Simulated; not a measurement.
System: a (110) slab cut from Si (Fd-3m), of composition Si₁₆HCl₄ (not the bulk's), ended by Si planes, 21 atoms in the cell. Starting structure of the relaxation:

```cif
data_structure
_symmetry_space_group_name_H-M 'P 1'
_symmetry_Int_Tables_number 1
_cell_length_a 7.6672
_cell_length_b 5.4215
_cell_length_c 25.4442
_cell_angle_alpha 90.000
_cell_angle_beta 90.000
_cell_angle_gamma 90.000
_cell_volume 1057.66
loop_
_atom_site_label
_atom_site_type_symbol
_atom_site_fract_x
_atom_site_fract_y
_atom_site_fract_z
_atom_site_occupancy
Si1 Si 0.25000 0.00000 0.38098 1
Si2 Si 0.75000 0.00000 0.38098 1
Si3 Si 0.50000 0.25000 0.38098 1
Si4 Si 0.00000 0.25000 0.38098 1
Si5 Si 0.50000 0.50000 0.45632 1
Si6 Si 0.00000 0.50000 0.45632 1
Si7 Si 0.75000 0.75000 0.45632 1
Si8 Si 0.25000 0.75000 0.45632 1
Si9 Si 0.75000 0.00913 0.52981 1
Si10 Si 0.25000 0.00913 0.52981 1
Si11 Si 0.00000 0.24087 0.52981 1
Si12 Si 0.50000 0.24087 0.52981 1
Si13 Si 0.00000 0.51577 0.59761 1
Si14 Si 0.50000 0.51577 0.59761 1
Si15 Si 0.25000 0.73423 0.59761 1
Si16 Si 0.75000 0.73423 0.59761 1
Cl1 Cl 0.25000 0.85737 0.30621 1
Cl2 Cl 0.75000 0.85737 0.30621 1
Cl3 Cl 0.50000 0.39263 0.30621 1
Cl4 Cl 0.00000 0.39263 0.30621 1
H1 H 0.00000 0.99474 0.59133 1
```

Method: DFT PBE+D3(BJ), scalar-relativistic, plane waves, PAW, spin-polarised, 2×3×1 k mesh.

What does the potential across the slab give for the work function?

The work function is 4.63 eV at the right face and 5.59 eV at the left. The vacuum level is 0.96 eV higher at the left than at the right, so the slab carries a dipole along its normal; the ramp in the vacuum, at or near the edge of the plot, is the dipole correction that keeps each side flat. The outermost atoms are 8.5 Å apart, which leaves 17.0 Å of vacuum in a cell 25.4 Å high.

Some starting moments didn't survive the run.

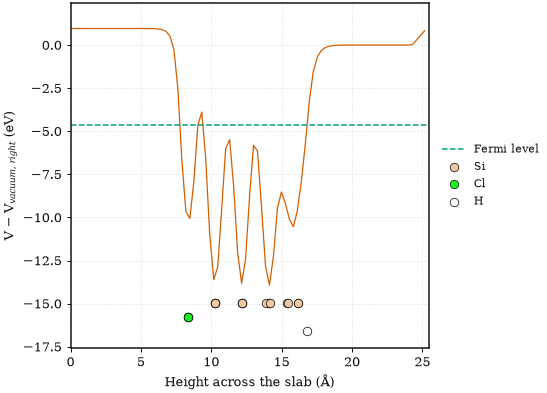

Plane-averaged electrostatic potential energy of an electron across the slab; circles at the bottom mark the heights of the atoms (positions after relaxation).

Time and hardware: the PBE+D3(BJ) relaxation behind this (21 atoms in its input) took 4.7 min of wall time on 4 threads of Intel Xeon Platinum 8488C (Sapphire Rapids), with a peak memory of 2.1 GiB. Command: `dft run input.yaml --threads 4 --pin off --max-ram 10240MiB --backend cpu --events-out ev --progress --plain --runs-dir out`. The host was shared with other jobs. The program was a development build.
